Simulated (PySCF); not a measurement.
# Single-point calculation of CH$_{6}$Ge$_{2}$

System: CH$_{6}$Ge$_{2}$, multiplicity 3, SMILES [CH2]1[GeH2][GeH2]1.
Method: BP86/def2-TZVP, UKS (PySCF 2.14.0).

The geometry is that of the parent species in another charge or spin state. The geometry comes from this level: PBE0-D4/def2-TZVP.

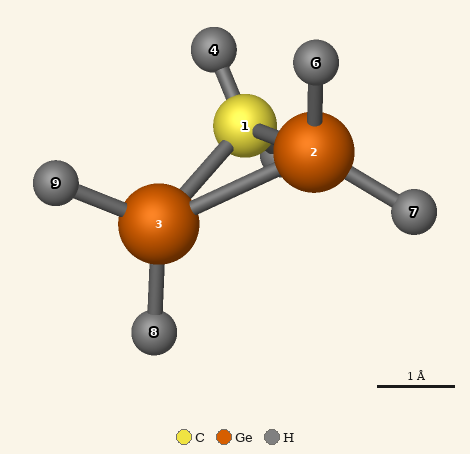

Fig. 1: The input geometry (ball-and-stick view, seen at a tilt; atoms are numbered from 1 in the order of the input). Sticks mark near contacts. Bond lengths as drawn: C–Ge 1.99 Å, C–H 1.09 Å, Ge–Ge 2.35 Å and Ge–H 1.53 Å.

### Key numbers

- outcome: converged
- total energy: −4196.082030 hartree
- basis functions: 163
- ⟨S²⟩: 2.003
- dipole moment: 0.75 D
- hardware: 1 thread of Arm Neoverse V2, 24 GiB of memory available, shared host
- wall time: 20 s
- peak memory: 1 GiB

Also noted for this run: the logged alpha LUMO, the gap or both are in doubt.

### Input file (calc.py)
```python
from pyscf import gto, dft

system = gto.Mole()
system.atom = '''
C   -0.673400   0.173500  -0.763800
Ge   1.068700   0.755400  -0.009100
Ge  -0.312200  -0.958100   0.827500
H   -1.497600   0.876400  -0.684600
H   -0.645700  -0.320800  -1.730500
H    1.087800   2.146400   0.627300
H    2.301600   0.440100  -0.858200
H   -0.012100  -2.431100   0.543500
H   -1.228500  -0.728200   2.030800
'''
system.basis = 'def2-tzvp'
system.spin = 2
system.max_memory = 1860
system.verbose = 4
system.build()

ks = dft.UKS(system, xc='bp86')
ks.grids.level = 1
ks.conv_tol = 1e-10
ks.kernel()
if not ks.converged:
    ks = ks.newton().run(ks.mo_coeff, ks.mo_occ)

e_tot = ks.e_tot
print('E(%s) = %.9f' % ('BP86', e_tot))
```

Command:
```bash
OMP_NUM_THREADS=1 python calc.py
```

### Output
```
PySCF version 2.14.0

[INPUT] num. atoms = 9
[INPUT] num. electrons = 76
[INPUT] charge = 0
[INPUT] spin (= nelec alpha-beta = 2S) = 2
[INPUT] symmetry False subgroup None
[INPUT] Mole.unit = angstrom
[INPUT] Symbol           X                Y                Z      unit          X                Y                Z       unit  Magmom
[INPUT]  1 C     -0.673400000000   0.173500000000  -0.763800000000 AA   -1.272541572282   0.327867482612  -1.443372813943 Bohr   0.0
[INPUT]  2 Ge     1.068700000000   0.755400000000  -0.009100000000 AA    2.019550309323   1.427499114496  -0.017196507734 Bohr   0.0
[INPUT]  3 Ge    -0.312200000000  -0.958100000000   0.827500000000 AA   -0.589972496089  -1.810546599946   1.563748368078 Bohr   0.0
[INPUT]  4 H     -1.497600000000   0.876400000000  -0.684600000000 AA   -2.830053844149   1.656155975569  -1.293706504877 Bohr   0.0
[INPUT]  5 H     -0.645700000000  -0.320800000000  -1.730500000000 AA   -1.220196158632  -0.606224140760  -3.270171058560 Bohr   0.0
[INPUT]  6 H      1.087800000000   2.146400000000   0.627300000000 AA    2.055644078302   4.056108153766   1.185425197940 Bohr   0.0
[INPUT]  7 H      2.301600000000   0.440100000000  -0.858200000000 AA    4.349393648299   0.831668467421  -1.621762960102 Bohr   0.0
[INPUT]  8 H     -0.012100000000  -2.431100000000   0.543500000000 AA   -0.022865686107  -4.594113181430   1.027066148701 Bohr   0.0
[INPUT]  9 H     -1.228500000000  -0.728200000000   2.030800000000 AA   -2.321528544028  -1.376098563908   3.837655813767 Bohr   0.0

nuclear repulsion = 434.64010504663
number of shells = 67
number of NR pGTOs = 294
number of NR cGTOs = 163
basis = def2-tzvp
ecp = {}

******** <class 'pyscf.dft.uks.UKS'> ********
method = UKS
initial guess = minao
damping factor = 0
level_shift factor = 0
DIIS = <class 'pyscf.scf.diis.CDIIS'>
diis_start_cycle = 1
diis_space = 8
diis_damp = 0
SCF conv_tol = 1e-10
SCF conv_tol_grad = None
SCF max_cycles = 50
direct_scf = True
direct_scf_tol = 1e-13
number electrons alpha = 39  beta = 37
XC library pyscf.dft.libxc version 7.0.0
    S. Lehtola, C. Steigemann, M. J.T. Oliveira, and M. A.L. Marques.,  SoftwareX 7, 1–5 (2018)
XC functionals = bp86
    A. D. Becke.,  Phys. Rev. A 38, 3098 (1988)
    J. P. Perdew.,  Phys. Rev. B 33, 8822 (1986)
radial grids:
    Treutler-Ahlrichs [JCP 102, 346 (1995); DOI:10.1063/1.469408] (M4) radial grids

becke partition: Becke, JCP 88, 2547 (1988); DOI:10.1063/1.454033
pruning grids: <function nwchem_prune>
grids dens level: 1
symmetrized grids: False
atomic radii adjust function: <function treutler_atomic_radii_adjust>
small_rho_cutoff = 0
Set gradient conv threshold to 1e-05
tot grids = 34848
init E= -4195.11810446977
  alpha nocc = 39  HOMO = -0.0658830690424229  LUMO = -0.0483937177140255
  beta  nocc = 37  HOMO = -0.306392440649276  LUMO = -0.24405893737686

WARN: HOMO -0.0658830690424229 >= LUMO -0.24405893737686

cycle= 1 E= -4195.94923751203  delta_E= -0.831  |g|= 0.874  |ddm|=  3.2
  alpha nocc = 39  HOMO = -0.0996341509587388  LUMO = -0.0210016455443996

WARN: beta  nocc = 37  HOMO -0.209449392080824 >= LUMO -0.208559668351022

WARN: HOMO -0.0996341509587388 >= LUMO -0.208559668351022

cycle= 2 E= -4195.65301044599  delta_E= 0.296  |g|=  1.3  |ddm|= 1.31
  alpha nocc = 39  HOMO = -0.0599628137703253  LUMO = -0.0212638978081664
  beta  nocc = 37  HOMO = -0.279957180193007  LUMO = -0.196855645515644

WARN: HOMO -0.0599628137703253 >= LUMO -0.196855645515644

cycle= 3 E= -4196.04827884061  delta_E= -0.395  |g|= 0.232  |ddm|= 1.41
  alpha nocc = 39  HOMO = -0.0705756795990986  LUMO = -0.0139978271980569
  beta  nocc = 37  HOMO = -0.252156312228209  LUMO = -0.197309437819861

WARN: HOMO -0.0705756795990986 >= LUMO -0.197309437819861

cycle= 4 E= -4196.08151737143  delta_E= -0.0332  |g|= 0.0343  |ddm|= 0.39
  alpha nocc = 39  HOMO = -0.0784884474912673  LUMO = -0.0192756577070753
  beta  nocc = 37  HOMO = -0.259644636718594  LUMO = -0.204872002864583

WARN: HOMO -0.0784884474912673 >= LUMO -0.204872002864583

cycle= 5 E= -4196.08177591177  delta_E= -0.000259  |g|= 0.02  |ddm|= 0.218
  alpha nocc = 39  HOMO = -0.0752811383837759  LUMO = -0.0171833601331157
  beta  nocc = 37  HOMO = -0.257014895550689  LUMO = -0.200356170210522

WARN: HOMO -0.0752811383837759 >= LUMO -0.200356170210522

cycle= 6 E= -4196.08202286019  delta_E= -0.000247  |g|= 0.00326  |ddm|= 0.0861
  alpha nocc = 39  HOMO = -0.0752635833024904  LUMO = -0.0171606352668222
  beta  nocc = 37  HOMO = -0.257111648628936  LUMO = -0.200454427987868

WARN: HOMO -0.0752635833024904 >= LUMO -0.200454427987868

cycle= 7 E= -4196.0820298462  delta_E= -6.99e-06  |g|= 0.000461  |ddm|= 0.00554
  alpha nocc = 39  HOMO = -0.0752554184174627  LUMO = -0.0171103680414286
  beta  nocc = 37  HOMO = -0.257052861933786  LUMO = -0.200299720428287

WARN: HOMO -0.0752554184174627 >= LUMO -0.200299720428287

cycle= 8 E= -4196.08203000096  delta_E= -1.55e-07  |g|= 0.000164  |ddm|= 0.00166
  alpha nocc = 39  HOMO = -0.0752718523722962  LUMO = -0.0171275333603261
  beta  nocc = 37  HOMO = -0.257083745919054  LUMO = -0.200316902966961

WARN: HOMO -0.0752718523722962 >= LUMO -0.200316902966961

cycle= 9 E= -4196.082030031  delta_E= -3e-08  |g|= 7.14e-05  |ddm|= 0.000846
  alpha nocc = 39  HOMO = -0.0752722650479818  LUMO = -0.0171255190128643
  beta  nocc = 37  HOMO = -0.257081870590412  LUMO = -0.200316013281249

WARN: HOMO -0.0752722650479818 >= LUMO -0.200316013281249

cycle= 10 E= -4196.08203003258  delta_E= -1.58e-09  |g|= 2.88e-05  |ddm|= 0.000156
  alpha nocc = 39  HOMO = -0.075271267698497  LUMO = -0.0171233380890227
  beta  nocc = 37  HOMO = -0.257079027388755  LUMO = -0.200313812535821

WARN: HOMO -0.075271267698497 >= LUMO -0.200313812535821

cycle= 11 E= -4196.08203003293  delta_E= -3.42e-10  |g|= 7.47e-06  |ddm|= 9.73e-05
  alpha nocc = 39  HOMO = -0.0752708166617282  LUMO = -0.0171234711722055
  beta  nocc = 37  HOMO = -0.257079429183822  LUMO = -0.200313351365654

WARN: HOMO -0.0752708166617282 >= LUMO -0.200313351365654

cycle= 12 E= -4196.08203003295  delta_E= -1.82e-11  |g|= 1.84e-06  |ddm|= 3.34e-05
  alpha nocc = 39  HOMO = -0.0752711321679911  LUMO = -0.0171234104136366
  beta  nocc = 37  HOMO = -0.25707925737041  LUMO = -0.200313786569062
```

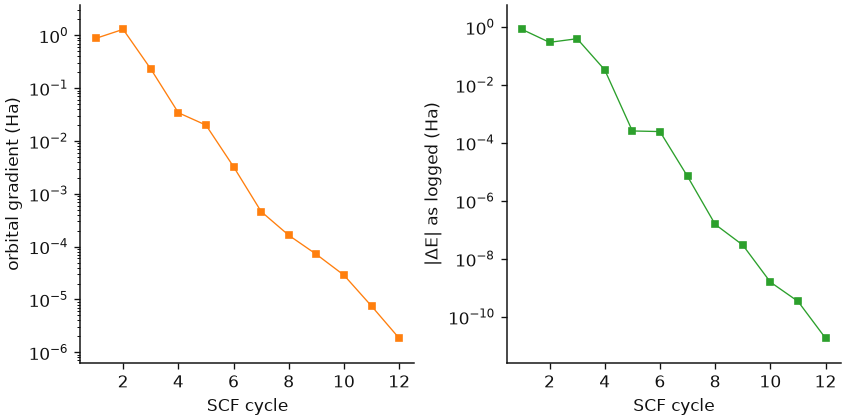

Fig. 2: Convergence of the self-consistent field: orbital gradient and size of the energy change against the SCF cycle. The residual falls almost steadily, with no more than small rises.

```
WARN: HOMO -0.0752711321679911 >= LUMO -0.200313786569062

Extra cycle  E= -4196.08203003295  delta_E= -1.82e-12  |g|= 1.83e-06  |ddm|= 1.45e-05
converged SCF energy = -4196.08203003295  <S^2> = 2.0031051  2S+1 = 3.0020693
E(BP86) = -4196.082030033
```
